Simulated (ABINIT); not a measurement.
# Infrared lines of CsBr

CsBr, cubic, space group Pm3̄m (No. 221), a = 4.138 Å. The modes were computed with LDA in ABINIT (a plane-wave cutoff of 490 eV and 6 × 6 × 6 k-points), at the computed lattice constants. Each line is drawn with a width of 4 cm⁻¹, chosen for the plot; the lines are those of transverse modes, and the longitudinal ones of polar modes lie higher.

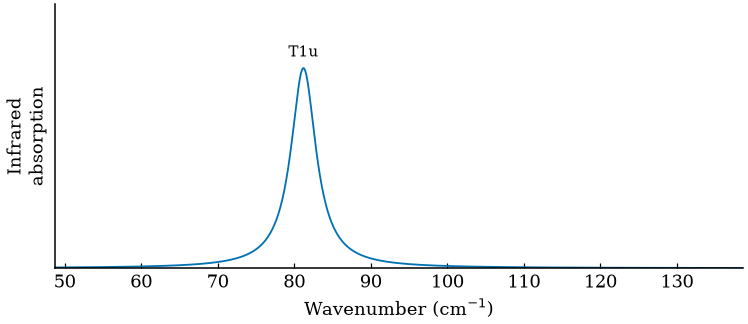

With two atoms in the primitive cell there are 3 optical modes. The two transverse ones lie at 81.2 cm⁻¹; the longitudinal one is lifted by its electric field. The vibrations raise the dielectric constant from 3.38 (electrons alone) to 7.12. By the Lyddane–Sachs–Teller relation the longitudinal partner of the single infrared mode then lies at 118 cm⁻¹.

Wall times in the study that this comes from, which may hold more runs than are used here (ABINIT, LDA, CsBr, 2 atoms, k-mesh 6×6×6, cutoff 18 Ha), on shared hosts:

| run | hardware | wall time |
| --- | --- | --- |
| single point | 2 MPI ranks of Intel Xeon at 2.70GHz | 5.6 s |
| zone-centre linear response | 2 MPI ranks of Intel Xeon at 2.70GHz | 2.1 min |
| zone-centre analysis | 1 thread of Intel Xeon at 2.70GHz | 0.74 s |

Each time is that of one step. Some steps read the files of earlier runs, which need not all be listed here.
